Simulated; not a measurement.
# CHN with N2: structure and interaction energy, part 2 of 4

Gaussian basis. The steps go on from the part before.

### Step 6. PBE0-D4/def2-TZVPPD

ab/in.yaml reads:

```yaml
crystal:
  periodic: [false, false, false]
  atoms:
    - {symbol: C, position_ang: [-0.201481, -0.161854, -1.595571]}
    - {symbol: N, position_ang: [-0.346601, -0.278801, -2.726116]}
    - {symbol: H, position_ang: [-0.065640, -0.052367, -0.539505]}
    - {symbol: N, position_ang: [0.240046, 0.192925, 1.892900]}
    - {symbol: N, position_ang: [0.373576, 0.300096, 2.968292]}
basis:
  gaussian: {orbitals: "def2-TZVPPD.json"}
hamiltonian: {xc: pbe0, dispersion: d4}
output: {orbitals: {seedname: orbitals}}
```

a/in.yaml reads:

```yaml
crystal:
  periodic: [false, false, false]
  atoms:
    - {symbol: C, position_ang: [-0.201481, -0.161854, -1.595571]}
    - {symbol: N, position_ang: [-0.346601, -0.278801, -2.726116]}
    - {symbol: H, position_ang: [-0.065640, -0.052367, -0.539505]}
basis:
  gaussian:
    orbitals: "def2-TZVPPD.json"
    ghost_atoms:
      - {symbol: N, position_ang: [0.240046, 0.192925, 1.892900]}
      - {symbol: N, position_ang: [0.373576, 0.300096, 2.968292]}
hamiltonian: {xc: pbe0, dispersion: d4}
```

b/in.yaml reads:

```yaml
crystal:
  periodic: [false, false, false]
  atoms:
    - {symbol: N, position_ang: [0.240046, 0.192925, 1.892900]}
    - {symbol: N, position_ang: [0.373576, 0.300096, 2.968292]}
basis:
  gaussian:
    orbitals: "def2-TZVPPD.json"
    ghost_atoms:
      - {symbol: C, position_ang: [-0.201481, -0.161854, -1.595571]}
      - {symbol: N, position_ang: [-0.346601, -0.278801, -2.726116]}
      - {symbol: H, position_ang: [-0.065640, -0.052367, -0.539505]}
hamiltonian: {xc: pbe0, dispersion: d4}
```

Each run has its own folder and the same command.

On the command line:

```
$ dft run in.yaml --threads 2 --pin off --events-out ev --progress --plain --max-ram 5222MiB
```

Output in ab (excerpt; [...] marks lines left out):

```text
Functional definition: PBE0
  name "PBE0"
  cite "Adamo & Barone, J. Chem. Phys. 110, 6158 (1999) doi:10.1063/1.478522"
  cite "Perdew, Burke & Ernzerhof, Phys. Rev. Lett. 77, 3865 (1996) doi:10.1103/PhysRevLett.77.3865"
  parent pbe
[...]
770 factors; their error is unknown
[...]
mean field -5518.32053651 eV, -202.7945392646 hartree, gradient 1.5e-5 eV, S^2 0.000000; 0 other end points of the search recorded, 0 dependent functions left out
reference -5518.32056564 eV, -202.7945403354 hartree; 14, 14 occupied and 151, 151 virtual orbitals, 770 factors
Total energy: -5518.35493995 eV, -202.7958035678 hartree
```

Output in a (excerpt; [...] marks lines left out):

```text
[... 5 set-up lines as earlier in the session ...]
[...]
766 factors; their error is unknown
[...]
mean field -2540.07492840 eV, -93.3460318941 hartree, gradient 6.6e-6 eV, S^2 0.000000; 0 other end points of the search recorded, 0 dependent functions left out
reference -2540.07495070 eV, -93.3460327135 hartree; 7, 7 occupied and 158, 158 virtual orbitals, 766 factors
Total energy: -2540.08996727 eV, -93.3465845624 hartree
```

Output in b (excerpt; [...] marks lines left out):

```text
[... 5 set-up lines as earlier in the session ...]
[...]
743 factors; their error is unknown
[...]
mean field -2978.20139225 eV, -109.4468824679 hartree, gradient 3.4e-5 eV, S^2 0.000000; 0 other end points of the search recorded, 0 dependent functions left out
reference -2978.20141015 eV, -109.4468831256 hartree; 7, 7 occupied and 158, 158 virtual orbitals, 743 factors
Total energy: -2978.20939941 eV, -109.4471767256 hartree
```

Times: 0.8 s (ab), 0.6 s (a), 0.55 s (b) on 2 threads of Intel Xeon 6975P-C, shared host.

Interaction energy, ab − a − b: -1.28 kcal/mol.

Fields of ab:

The fields below are evaluated on a grid from the run's orbitals.

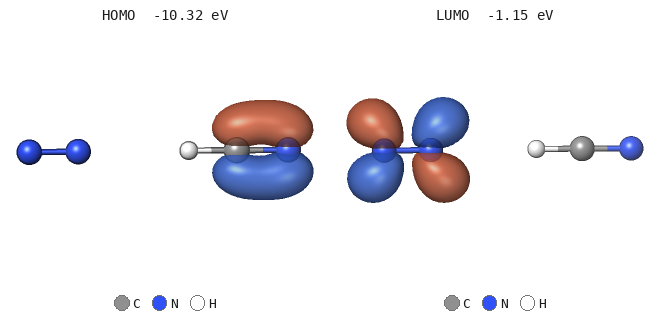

Frontier orbitals at PBE0-D4/def2-TZVPPD; each surface holds 70 % of the orbital's density, blue and red mark the sign.

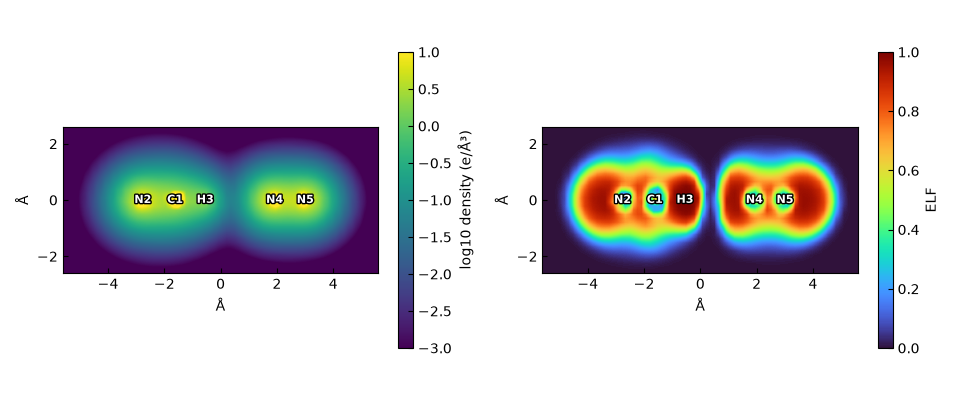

Density (left) and ELF (right) in a plane through or near 5 of the atoms.

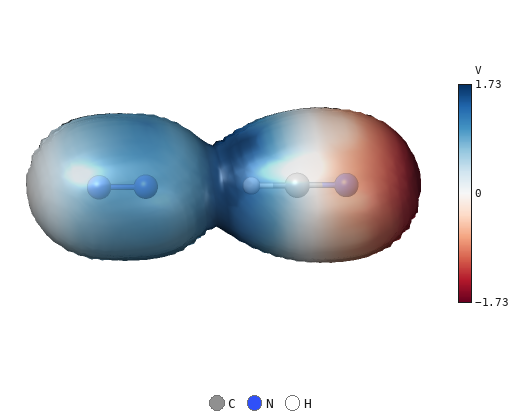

Electrostatic potential on the surface of density 0.002 e/bohr³; red is low, blue high. It runs from -1.54 V near N2 to 1.73 V near H3.

### Step 7. B3LYP-D4/def2-TZVPPD

ab/in.yaml: that of step 6 with these lines changed.

```diff
@@ -10,3 +10,2 @@
   gaussian: {orbitals: "def2-TZVPPD.json"}
-hamiltonian: {xc: pbe0, dispersion: d4}
-output: {orbitals: {seedname: orbitals}}
+hamiltonian: {xc: {name: B3LYP}, dispersion: d4}
```

a/in.yaml: that of step 6 with these lines changed.

```diff
@@ -12,2 +12,2 @@
       - {symbol: N, position_ang: [0.373576, 0.300096, 2.968292]}
-hamiltonian: {xc: pbe0, dispersion: d4}
+hamiltonian: {xc: {name: B3LYP}, dispersion: d4}
```

b/in.yaml: that of step 6 with these lines changed.

```diff
@@ -12,2 +12,2 @@
       - {symbol: H, position_ang: [-0.065640, -0.052367, -0.539505]}
-hamiltonian: {xc: pbe0, dispersion: d4}
+hamiltonian: {xc: {name: B3LYP}, dispersion: d4}
```

Each run has its own folder and the same command.

On the command line:

```
$ dft run in.yaml --threads 2 --pin off --events-out ev --progress --plain --max-ram 5222MiB
```

Output in ab (excerpt; [...] marks lines left out):

```text
Functional definition: B3LYP
  name "B3LYP"
  cite "Stephens, Devlin, Chabalowski & Frisch, J. Phys. Chem. 98, 11623 (1994) doi:10.1021/j100096a001"
  cite "Becke, Phys. Rev. A 38, 3098 (1988) doi:10.1103/PhysRevA.38.3098"
  cite "Lee, Yang & Parr, Phys. Rev. B 37, 785 (1988) doi:10.1103/PhysRevB.37.785"
  cite "Vosko, Wilk & Nusair, Can. J. Phys. 58, 1200 (1980) doi:10.1139/p80-159"
[...]
770 factors; their error is unknown
[...]
mean field -5525.00170853 eV, -203.0400678078 hartree, gradient 6.4e-5 eV, S^2 0.000000; 0 other end points of the search recorded, 0 dependent functions left out
reference -5525.00195088 eV, -203.0400767140 hartree; 14, 14 occupied and 151, 151 virtual orbitals, 770 factors
Total energy: -5525.06546607 eV, -203.0424108543 hartree
```

a printed (excerpt; [...] marks lines left out):

```text
[... 6 set-up lines as earlier in the session ...]
[...]
766 factors; their error is unknown
[...]
mean field -2543.31145695 eV, -93.4649721243 hartree, gradient 2.4e-5 eV, S^2 0.000000; 0 other end points of the search recorded, 0 dependent functions left out
reference -2543.31163922 eV, -93.4649788230 hartree; 7, 7 occupied and 158, 158 virtual orbitals, 766 factors
Total energy: -2543.34165994 eV, -93.4660820638 hartree
```

b printed (excerpt; [...] marks lines left out):

```text
[... 6 set-up lines as earlier in the session ...]
[...]
743 factors; their error is unknown
[...]
mean field -2981.65699411 eV, -109.5738734937 hartree, gradient 5.2e-5 eV, S^2 0.000000; 0 other end points of the search recorded, 0 dependent functions left out
reference -2981.65714559 eV, -109.5738790607 hartree; 7, 7 occupied and 158, 158 virtual orbitals, 743 factors
Total energy: -2981.67317216 eV, -109.5744680264 hartree
```

Wall times: 0.95 s (ab), 0.7 s (a), 0.65 s (b) on 2 threads of Intel Xeon 6975P-C, shared host.

E(ab) − E(a) − E(b) = -1.17 kcal/mol.

### Step 8. wB97X-V/def2-TZVPPD

The same edit goes into each in.yaml of step 7 (ab, a, b):

```diff
-hamiltonian: {xc: {name: B3LYP}, dispersion: d4}
+hamiltonian: {xc: {name: wB97X-V}}
```

One command serves all of them, each in its own folder.

On the command line:

```
$ dft run in.yaml --threads 2 --pin off --events-out ev --progress --plain --max-ram 5222MiB
```

Output in ab (excerpt; [...] marks lines left out):

```text
Functional definition: wB97X-V
  name "wB97X-V"
  cite "Mardirossian & Head-Gordon, Phys. Chem. Chem. Phys. 16, 9904 (2014) doi:10.1039/C3CP54374A"
  cite "Becke, J. Chem. Phys. 107, 8554 (1997) doi:10.1063/1.475007"
  cite "Vydrov & Van Voorhis, J. Chem. Phys. 133, 244103 (2010) doi:10.1063/1.3521275"
[...]
      + integral(e_c_pw_opposite_spin*poly(b97_u_opposite, cos0, cos1)) + vv10(b, c)
770 factors; their error is unknown
190 factors; integrals over basis functions are off by at most 8.1e-5 eV
[...]
mean field -5523.16594812 eV, -202.9726048570 hartree, gradient 2.8e-5 eV, S^2 0.000000; 0 other end points of the search recorded, 0 dependent functions left out
reference -5523.16594618 eV, -202.9726047857 hartree; 14, 14 occupied and 151, 151 virtual orbitals, 770 factors
Total energy: -5523.16594618 eV, -202.9726047857 hartree
```

Output in a (excerpt; [...] marks lines left out):

```text
[... 5 set-up lines as earlier in the session ...]
[...]
      + integral(e_c_pw_opposite_spin*poly(b97_u_opposite, cos0, cos1)) + vv10(b, c)
766 factors; their error is unknown
184 factors; integrals over basis functions are off by at most 8.1e-5 eV
[...]
mean field -2542.36510513 eV, -93.4301943366 hartree, gradient 5.3e-5 eV, S^2 0.000000; 0 other end points of the search recorded, 0 dependent functions left out
reference -2542.36510374 eV, -93.4301942855 hartree; 7, 7 occupied and 158, 158 virtual orbitals, 766 factors
Total energy: -2542.36510374 eV, -93.4301942855 hartree
```

Output in b (excerpt; [...] marks lines left out):

```text
[... 5 set-up lines as earlier in the session ...]
[...]
      + integral(e_c_pw_opposite_spin*poly(b97_u_opposite, cos0, cos1)) + vv10(b, c)
743 factors; their error is unknown
186 factors; integrals over basis functions are off by at most 8.1e-5 eV
[...]
mean field -2980.75029327 eV, -109.5405528524 hartree, gradient 2.4e-5 eV, S^2 0.000000; 0 other end points of the search recorded, 0 dependent functions left out
reference -2980.75029198 eV, -109.5405528052 hartree; 7, 7 occupied and 158, 158 virtual orbitals, 743 factors
Total energy: -2980.75029198 eV, -109.5405528052 hartree
```

Times: 1.9 s (ab), 1.7 s (a), 1.6 s (b) on 2 threads of Intel Xeon 6975P-C, shared host.

E(ab) − E(a) − E(b) = -1.17 kcal/mol.

### Step 9. wB97M-V/def2-TZVPPD

Each input of step 8 (ab, a, b) changes in the same lines:

```diff
-hamiltonian: {xc: {name: wB97X-V}}
+hamiltonian: {xc: {name: wB97M-V}}
```

The same command starts each run, in its folder.

On the command line:

```
$ dft run in.yaml --threads 2 --pin off --events-out ev --progress --plain --max-ram 5222MiB
```

Log of ab (excerpt; [...] marks lines left out):

```text
Functional definition: wB97M-V
  name "wB97M-V"
  cite "Mardirossian & Head-Gordon, J. Chem. Phys. 144, 214110 (2016) doi:10.1063/1.4952647"
[... 2 set-up lines as earlier in the session ...]
  # Of w^i u^j: cxij and so on, Table III.
[...]
  gx(w, u) = 1 - cx + cx01*u + cx10*w
[...]
      + integral(e_c_pw_mod_opposite_spin*gos(b97_w_opposite, b97_u_opposite)) + vv10(b, c)
770 factors; their error is unknown
190 factors; integrals over basis functions are off by at most 8.1e-5 eV
[...]
mean field -5523.57154641 eV, -202.9875103192 hartree, gradient 2.0e-5 eV, S^2 0.000000; 0 other end points of the search recorded, 0 dependent functions left out
reference -5523.57159533 eV, -202.9875121169 hartree; 14, 14 occupied and 151, 151 virtual orbitals, 770 factors
Total energy: -5523.57159533 eV, -202.9875121169 hartree
```

a printed (excerpt; [...] marks lines left out):

```text
[... 5 set-up lines as earlier in the session ...]
  # Of w^i u^j: cxij and so on, Table III.
[...]
  gx(w, u) = 1 - cx + cx01*u + cx10*w
[...]
      + integral(e_c_pw_mod_opposite_spin*gos(b97_w_opposite, b97_u_opposite)) + vv10(b, c)
766 factors; their error is unknown
184 factors; integrals over basis functions are off by at most 8.1e-5 eV
[...]
mean field -2542.44477266 eV, -93.4331220644 hartree, gradient 4.7e-5 eV, S^2 0.000000; 0 other end points of the search recorded, 0 dependent functions left out
reference -2542.44480775 eV, -93.4331233537 hartree; 7, 7 occupied and 158, 158 virtual orbitals, 766 factors
Total energy: -2542.44480775 eV, -93.4331233537 hartree
```

Output in b (excerpt; [...] marks lines left out):

```text
[... 5 set-up lines as earlier in the session ...]
  # Of w^i u^j: cxij and so on, Table III.
[...]
  gx(w, u) = 1 - cx + cx01*u + cx10*w
[...]
      + integral(e_c_pw_mod_opposite_spin*gos(b97_w_opposite, b97_u_opposite)) + vv10(b, c)
743 factors; their error is unknown
186 factors; integrals over basis functions are off by at most 8.1e-5 eV
[...]
mean field -2981.07894426 eV, -109.5526305538 hartree, gradient 2.9e-5 eV, S^2 0.000000; 0 other end points of the search recorded, 0 dependent functions left out
reference -2981.07897804 eV, -109.5526317950 hartree; 7, 7 occupied and 158, 158 virtual orbitals, 743 factors
Total energy: -2981.07897804 eV, -109.5526317950 hartree
```

Wall times: 2.1 s (ab), 1.6 s (a), 1.9 s (b) on 2 threads of Intel Xeon 6975P-C, shared host.

Interaction energy, ab − a − b: -1.10 kcal/mol.

### Step 10. B2PLYP/def2-TZVPPD

Each input of step 9 (ab, a, b) changes in the same lines:

```diff
-hamiltonian: {xc: {name: wB97M-V}}
+hamiltonian: {xc: {name: B2PLYP}}
```

One command serves all of them, each in its own folder.

On the command line:

```
$ dft run in.yaml --threads 2 --pin off --events-out ev --progress --plain --max-ram 5222MiB
```

Output in ab (excerpt; [...] marks lines left out):

```text
Functional definition: B2PLYP
  name "B2PLYP"
  cite "Grimme, J. Chem. Phys. 124, 034108 (2006) doi:10.1063/1.2148954"
[... 2 set-up lines as earlier in the session ...]
[...]
1032 factors; integrals over basis functions are off by at most 1.1e-3 eV
[...]
mean field -5514.62400261 eV, -202.6586941495 hartree, gradient 7.4e-6 eV, S^2 0.000000; 0 other end points of the search recorded, 0 dependent functions left out
4 core orbitals not correlated: weight in the atoms' cores, before any rotation towards them, 1.000 or more for the frozen orbitals, at most 0.000 for the correlated occupied ones
reference -5514.62415850 eV, -202.6586998784 hartree; 10, 10 occupied and 151, 151 virtual orbitals, 1032 factors
second order -24.23953421 eV of doubles, -0.00000000 eV of singles
Total energy: -5521.16883274 eV, -202.8992122204 hartree
```

Log of a (excerpt; [...] marks lines left out):

```text
[... 5 set-up lines as earlier in the session ...]
[...]
1032 factors; integrals over basis functions are off by at most 1.1e-3 eV
[...]
mean field -2538.22698078 eV, -93.2781210716 hartree, gradient 5.2e-6 eV, S^2 0.000000; 0 other end points of the search recorded, 0 dependent functions left out
2 core orbitals not correlated: weight in the atoms' cores, before any rotation towards them, 1.000 or more for the frozen orbitals, at most 0.000 for the correlated occupied ones
reference -2538.22709433 eV, -93.2781252445 hartree; 5, 5 occupied and 158, 158 virtual orbitals, 1032 factors
second order -11.65202128 eV of doubles, -0.00000000 eV of singles
Total energy: -2541.37314007 eV, -93.3937402932 hartree
```

Log of b (excerpt; [...] marks lines left out):

```text
[... 5 set-up lines as earlier in the session ...]
[...]
1033 factors; integrals over basis functions are off by at most 1.1e-3 eV
[...]
mean field -2976.36553282 eV, -109.3794158781 hartree, gradient 2.8e-6 eV, S^2 0.000000; 0 other end points of the search recorded, 0 dependent functions left out
2 core orbitals not correlated: weight in the atoms' cores, before any rotation towards them, 1.000 or more for the frozen orbitals, at most 0.000 for the correlated occupied ones
reference -2976.36562743 eV, -109.3794193549 hartree; 5, 5 occupied and 158, 158 virtual orbitals, 1033 factors
second order -12.54223522 eV of doubles, -0.00000000 eV of singles
Total energy: -2979.75203094 eV, -109.5038673884 hartree
```

Times: 1.5 s (ab), 1.2 s (a), 1.1 s (b) on 2 threads of Intel Xeon 6975P-C, shared host.

Interaction energy, ab − a − b: -1.01 kcal/mol.

### Step 11. BLYP-D4/def2-TZVPPD

The same edit goes into each in.yaml of step 10 (ab, a, b):

```diff
-hamiltonian: {xc: {name: B2PLYP}}
+hamiltonian: {xc: {name: BLYP}, dispersion: d4}
```

The same command starts each run, in its folder.

On the command line:

```
$ dft run in.yaml --threads 2 --pin off --events-out ev --progress --plain --max-ram 5222MiB
```

Log of ab (excerpt; [...] marks lines left out):

```text
Functional definition: BLYP
  name "BLYP"
[... 2 set-up lines as earlier in the session ...]
[...]
770 factors; their error is unknown
[...]
mean field -5524.08243931 eV, -203.0062852873 hartree, gradient 4.7e-5 eV, S^2 0.000000; 0 other end points of the search recorded, 0 dependent functions left out
reference -5524.08276334 eV, -203.0062971948 hartree; 14, 14 occupied and 151, 151 virtual orbitals, 770 factors
Total energy: -5524.17170714 eV, -203.0095658195 hartree
```

Log of a (excerpt; [...] marks lines left out):

```text
[... 4 set-up lines as earlier in the session ...]
[...]
766 factors; their error is unknown
[...]
mean field -2542.73797577 eV, -93.4438970799 hartree, gradient 1.6e-5 eV, S^2 0.000000; 0 other end points of the search recorded, 0 dependent functions left out
reference -2542.73821647 eV, -93.4439059256 hartree; 7, 7 occupied and 158, 158 virtual orbitals, 766 factors
Total energy: -2542.78214411 eV, -93.4455202362 hartree
```

Output in b (excerpt; [...] marks lines left out):

```text
[... 4 set-up lines as earlier in the session ...]
[...]
743 factors; their error is unknown
[...]
mean field -2981.32020636 eV, -109.5614967723 hartree, gradient 1.2e-5 eV, S^2 0.000000; 0 other end points of the search recorded, 0 dependent functions left out
reference -2981.32042565 eV, -109.5615048311 hartree; 7, 7 occupied and 158, 158 virtual orbitals, 743 factors
Total energy: -2981.34400726 eV, -109.5623714391 hartree
```

They took 0.7 s (ab), 0.6 s (a), 0.6 s (b) on 2 threads of Intel Xeon 6975P-C, shared host.

Interaction energy, ab − a − b: -1.05 kcal/mol.

### Step 12. revPBE-D4/def2-TZVPPD

The same edit goes into each in.yaml of step 11 (ab, a, b):

```diff
-hamiltonian: {xc: {name: BLYP}, dispersion: d4}
+hamiltonian: {xc: {name: revPBE}, dispersion: d4}
```

The same command starts each run, in its folder.

On the command line:

```
$ dft run in.yaml --threads 2 --pin off --events-out ev --progress --plain --max-ram 5222MiB
```

Output in ab (excerpt; [...] marks lines left out):

```text
Functional definition: revPBE
  name "revPBE"
  cite "Zhang & Yang, Phys. Rev. Lett. 80, 890 (1998) doi:10.1103/PhysRevLett.80.890"
[... 1 set-up line as earlier in the session ...]
[...]
770 factors; their error is unknown
[...]
mean field -5523.59981878 eV, -202.9885493098 hartree, gradient 3.6e-5 eV, S^2 0.000000; 0 other end points of the search recorded, 0 dependent functions left out
reference -5523.59986776 eV, -202.9885511098 hartree; 14, 14 occupied and 151, 151 virtual orbitals, 770 factors
Total energy: -5523.73997914 eV, -202.9937001080 hartree
```

Log of a (excerpt; [...] marks lines left out):

```text
[... 4 set-up lines as earlier in the session ...]
[...]
766 factors; their error is unknown
[...]
mean field -2542.61767455 eV, -93.4394760915 hartree, gradient 1.4e-5 eV, S^2 0.000000; 0 other end points of the search recorded, 0 dependent functions left out
reference -2542.61771119 eV, -93.4394774382 hartree; 7, 7 occupied and 158, 158 virtual orbitals, 766 factors
Total energy: -2542.69231412 eV, -93.4422190453 hartree
```

b printed (excerpt; [...] marks lines left out):

```text
[... 4 set-up lines as earlier in the session ...]
[...]
743 factors; their error is unknown
[...]
mean field -2980.96177604 eV, -109.5483247009 hartree, gradient 9.6e-6 eV, S^2 0.000000; 0 other end points of the search recorded, 0 dependent functions left out
reference -2980.96181054 eV, -109.5483259688 hartree; 7, 7 occupied and 158, 158 virtual orbitals, 743 factors
Total energy: -2981.00270842 eV, -109.5498289382 hartree
```

Wall times: 0.6 s (ab), 0.5 s (a), 0.5 s (b) on 2 threads of Intel Xeon 6975P-C, shared host.

Interaction energy, ab − a − b: -1.04 kcal/mol.

### Step 13. B97M-V/def2-TZVPPD

Each input of step 12 (ab, a, b) changes in the same lines:

```diff
-hamiltonian: {xc: {name: revPBE}, dispersion: d4}
+hamiltonian: {xc: {name: B97M-V}}
```

The same command starts each run, in its folder.

On the command line:

```
$ dft run in.yaml --threads 2 --pin off --events-out ev --progress --plain --max-ram 5222MiB
```

Log of ab (excerpt; [...] marks lines left out):

```text
Functional definition: B97M-V
  name "B97M-V"
  cite "Mardirossian & Head-Gordon, J. Chem. Phys. 142, 074111 (2015) doi:10.1063/1.4907719"
[... 2 set-up lines as earlier in the session ...]
  # Of w^i u^j: cxij and so on, Table III.
[...]
  gx(w, u) = cx00 + cx01*u + cx02*u^2 + (cx10 + cx11*u)*w
[...]
  gos(w, u) = cos00 + cos01*u + cos03*u^3 + cos10*w + cos32*w^3*u^2
[...]
      + integral(e_c_pw_mod_opposite_spin*gos(b97_w_opposite, b97_u_opposite)) + vv10(b, c)
770 factors; their error is unknown
[...]
mean field -5524.12556803 eV, -203.0078702381 hartree, gradient 4.3e-5 eV, S^2 0.000000; 0 other end points of the search recorded, 0 dependent functions left out
reference -5524.12562573 eV, -203.0078723586 hartree; 14, 14 occupied and 151, 151 virtual orbitals, 770 factors
Total energy: -5524.12562573 eV, -203.0078723586 hartree
```

a printed (excerpt; [...] marks lines left out):

```text
[... 5 set-up lines as earlier in the session ...]
  # Of w^i u^j: cxij and so on, Table III.
[...]
  gx(w, u) = cx00 + cx01*u + cx02*u^2 + (cx10 + cx11*u)*w
[...]
  gos(w, u) = cos00 + cos01*u + cos03*u^3 + cos10*w + cos32*w^3*u^2
[...]
      + integral(e_c_pw_mod_opposite_spin*gos(b97_w_opposite, b97_u_opposite)) + vv10(b, c)
766 factors; their error is unknown
[...]
mean field -2542.94233210 eV, -93.4514070363 hartree, gradient 2.9e-5 eV, S^2 0.000000; 0 other end points of the search recorded, 0 dependent functions left out
reference -2542.94237395 eV, -93.4514085743 hartree; 7, 7 occupied and 158, 158 virtual orbitals, 766 factors
Total energy: -2542.94237395 eV, -93.4514085743 hartree
```

b printed (excerpt; [...] marks lines left out):

```text
[... 5 set-up lines as earlier in the session ...]
  # Of w^i u^j: cxij and so on, Table III.
[...]
  gx(w, u) = cx00 + cx01*u + cx02*u^2 + (cx10 + cx11*u)*w
[...]
  gos(w, u) = cos00 + cos01*u + cos03*u^3 + cos10*w + cos32*w^3*u^2
[...]
      + integral(e_c_pw_mod_opposite_spin*gos(b97_w_opposite, b97_u_opposite)) + vv10(b, c)
743 factors; their error is unknown
[...]
mean field -2981.12888292 eV, -109.5544657657 hartree, gradient 2.2e-5 eV, S^2 0.000000; 0 other end points of the search recorded, 0 dependent functions left out
reference -2981.12892104 eV, -109.5544671664 hartree; 7, 7 occupied and 158, 158 virtual orbitals, 743 factors
Total energy: -2981.12892104 eV, -109.5544671664 hartree
```

Wall times: 2 s (ab), 1.5 s (a), 1.4 s (b) on 2 threads of Intel Xeon 6975P-C, shared host.

Interaction energy, ab − a − b: -1.25 kcal/mol.

(Continued in part 3 of 4.)
